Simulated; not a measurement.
# MgTi (P-6m2): cell relaxations under several functionals in Python

A script is to give cell relaxations under several functionals; the system is MgTi (P-6m2).

All numbers are computed with the Python package of the program. The levels of theory stand in the script.

**1. The structure**

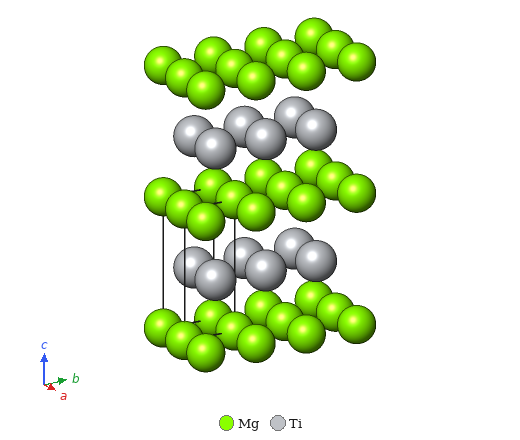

The starting structure, viewed slightly off an axis; magnesium green, titanium light grey. 2×3×2 cells are drawn. Atoms on cell faces are repeated.

Input file POSCAR_mgti:

```text
MgTi
1.0
   2.89434313    0.00000000    0.00000000
  -1.44717156    2.50657467    0.00000000
   0.00000000    0.00000000    5.25892100
Mg Ti
1 1
Direct
   0.00000000    0.00000000    0.00000000
   0.66666667    0.33333333    0.50000000
```

**2. The script**

The input, lattice_mgti.py:

```python
"""How the lattice of MgTi depends on the functional."""

import warnings

import dft as az
from ase.io import read
import numpy as np

def edges_and_angles(cell):
    cell = np.asarray(cell)
    a, b, c = np.linalg.norm(cell, axis=1)
    cosines = cell[1] @ cell[2] / (b * c), cell[0] @ cell[2] / (a * c), cell[0] @ cell[1] / (a * b)
    return (a, b, c, *np.degrees(np.arccos(cosines)))

warnings.simplefilter("ignore", az.DeckWarning)

atoms = read("POSCAR_mgti", format="vasp")
xtal = az.Crystal.from_ase(atoms)

base = (
    xtal.calculation()
    .kpoints(13, 13, 7)
    .occupations("fermi_dirac")
    .relax(cell=True, force_tolerance=0.03, max_steps=40)
)

levels = [("r2scan", "rvv10"), ("pbesol", "none"), ("r2scan", "none")]
print("level            a       b       c    alpha   beta  gamma  V/atom  steps")
for name, dispersion in levels:
    seen = []
    run = base.functional(name, dispersion=dispersion).session().plan()
    done = run.execute(on_event=lambda e: seen.append(e) if e["event"] == "relax_step" else None)
    cell = done.lattice.cell_ang
    label = name if dispersion == "none" else f"{name}+{dispersion}"
    print("{:13s} {:7.4f} {:7.4f} {:7.4f} {:6.2f} {:6.2f} {:6.2f}".format(label, *edges_and_angles(cell)), f"{abs(np.linalg.det(cell)) / len(done.lattice.sites):7.3f} {len(seen):5d}")
```

**3. The input behind the calls**

The package turns the script's settings into the engine's input (first run):

```yaml
crystal:
  lattice:
    - [2.89434313, 0.0, 0.0]
    - [-1.44717156, 2.50657467, 0.0]
    - [0.0, 0.0, 5.258921]
  atoms:
    - { symbol: Mg, position: [0.0, 0.0, 0.0] }
    - { symbol: Ti, position: [0.66666667, 0.33333333, 0.5] }
kpoints:
  mp_grid:
    grid: [13, 13, 7]
hamiltonian:
  xc: r2scan
  dispersion: rvv10
scf:
  occupations:
    method: fermi_dirac
relax:
  f_tol: 0.03
  max_steps: 40
  cell: {}
```

**4. The run**

Started as:

```bash
> python lattice_mgti.py
```

The program printed:

```text
level            a       b       c    alpha   beta  gamma  V/atom  steps
r2scan+rvv10   2.9044  2.9044  5.1946  90.00  90.00 120.00  18.974     5
pbesol         2.8819  2.8819  5.1767  90.00  90.00 120.00  18.617     5
r2scan         2.9120  2.9120  5.2075  90.00  90.00 120.00  19.122     4
```

Wall time 2.1 min (1 thread of Arm Neoverse V1, shared host); peak memory 0.64 GiB.

**5. What changed from run to run**

The engine's inputs for the other runs:

Run 2, against run 1:

```diff
@@ -13,2 +13,2 @@
-  xc: r2scan
-  dispersion: rvv10
+  xc: pbesol
+  dispersion: none
```

Run 3, against run 1:

```diff
@@ -14 +14 @@
-  dispersion: rvv10
+  dispersion: none
```

**6. The engine's runs**

One row for each of the 3 runs:

```csv
run,functional,dispersion,energy (eV/atom),final volume (Å³/atom),pressure (GPa),SCF cycles in all,CPU time (s)
1,r2scan,rvv10,-2214.5810,18.97,0.00,30,60
2,pbesol,none,-2192.7648,18.62,0.00,33,22
3,r2scan,none,-2215.1654,19.12,-0.04,25,40
```

Energies are free energies F = E - TS of the smeared occupations. Totals under unlike functionals or potentials can't be compared directly.

**7. Path of the relaxation of run 1**

The steps of the relaxation:

```
step  E - E(step 1) (eV/cell)  largest force component (eV/Å)  pressure (GPa)  volume (Å³)
   1                   0.0000                          0.0000           -0.38        38.15
   2                  -0.0017                          0.0000            0.70        37.60
   3                  -0.0030                          0.0000           -0.06        37.98
   4                  -0.0031                          0.0000            0.00        37.95
   5                  -0.0029                          0.0000            0.00        37.95
```

Step 1 is the start. Step 5 repeats the geometry before it on a plane-wave basis chosen anew for that cell, so its energy need not be comparable with the rows above.

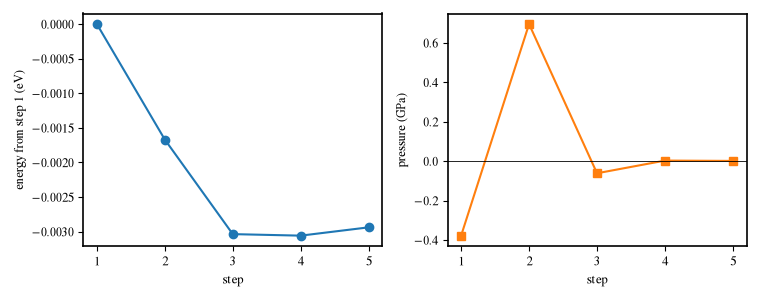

Energy and pressure along the relaxation.

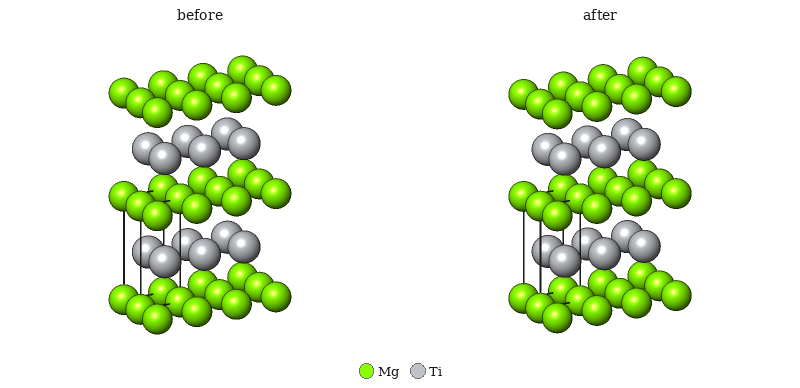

The structure before (left) and after (right) the relaxation, drawn at the same scale. The change is too small to see at this scale.

|  | before | after | change |
| --- | --- | --- | --- |
| a (Å) | 2.894 | 2.904 | +0.3 % |
| b (Å) | 2.894 | 2.904 | +0.3 % |
| c (Å) | 5.259 | 5.195 | -1.2 % |
| volume (Å³/atom) | 19.08 | 18.97 | -0.5 % |
| shortest distance (Å) | 2.894 | 2.904 | +0.3 % |
| space group (0.01 Å) | P-6m2 | P-6m2 | same |

Forces and stress were held to the start's 12 operations: a distortion of lower symmetry was not tested.

**8. How the relaxation of run 3 went**

The steps of the relaxation:

```csv
step,E - E(step 1) (eV/cell),largest force component (eV/Å),pressure (GPa),volume (Å³)
1,0.0000,0.0000,0.13,38.15
2,-0.0022,0.0000,0.36,38.04
3,-0.0027,0.0000,-0.04,38.24
4,-0.0027,0.0000,-0.04,38.24
```

Step 1 is the start. Step 4 repeats the geometry before it on a plane-wave basis chosen anew for that cell, so its energy need not be comparable with the rows above.

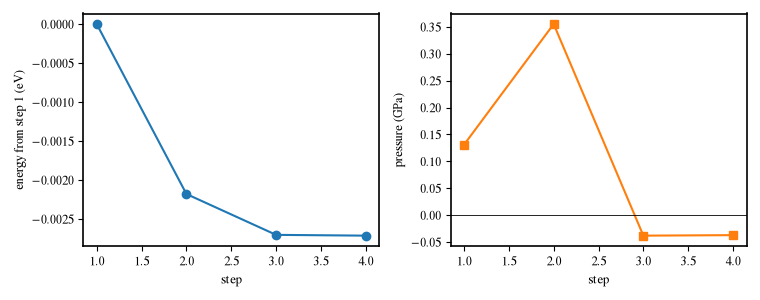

Energy and pressure along the relaxation.

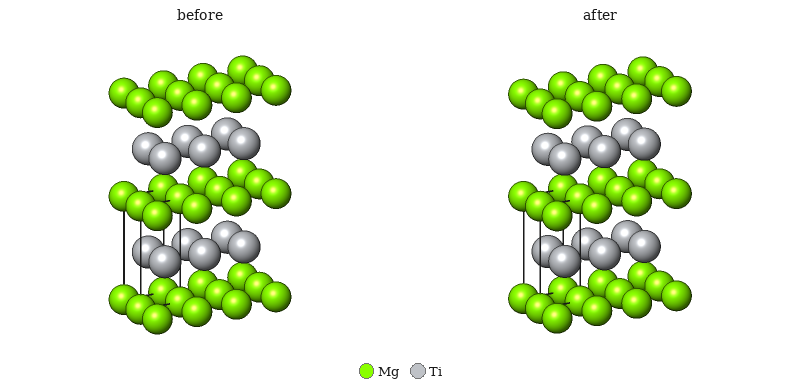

The structure before (left) and after (right) the relaxation, drawn at the same scale. The change is too small to see at this scale.

|  | before | after | change |
| --- | --- | --- | --- |
| a (Å) | 2.894 | 2.912 | +0.6 % |
| b (Å) | 2.894 | 2.912 | +0.6 % |
| c (Å) | 5.259 | 5.208 | -1.0 % |
| volume (Å³/atom) | 19.08 | 19.12 | +0.2 % |
| shortest distance (Å) | 2.894 | 2.912 | +0.6 % |
| space group (0.01 Å) | P-6m2 | P-6m2 | same |

Forces and stress were held to the start's 12 operations: a distortion of lower symmetry was not tested.

**9. Outcome**

| quantity | value |
| --- | --- |
| runs compared | 3 |
| relaxed volume | 18.62 (pbesol) to 19.12 Å³/atom (r2scan) |

From smallest to largest: PBEsol (18.62 Å³ an atom, -2.4 % against the start), r2SCAN+RVV10 (18.97 Å³ an atom, -0.5 % against the start) and r2SCAN (19.12 Å³ an atom, +0.2 % against the start). The spread is 2.7 % in volume. In run 1, the volume shrank by 0.5 % over 3 moves, and the space group stayed P-6m2. In run 3, over 2 moves the cell grew by 0.2 % in volume, and the space group stayed P-6m2. Caveats:
- Forces vanish by symmetry, so the ions can't move, and the end may be a saddle.
- The structure comes from a database of computed cells and needn't be a stable or known phase.
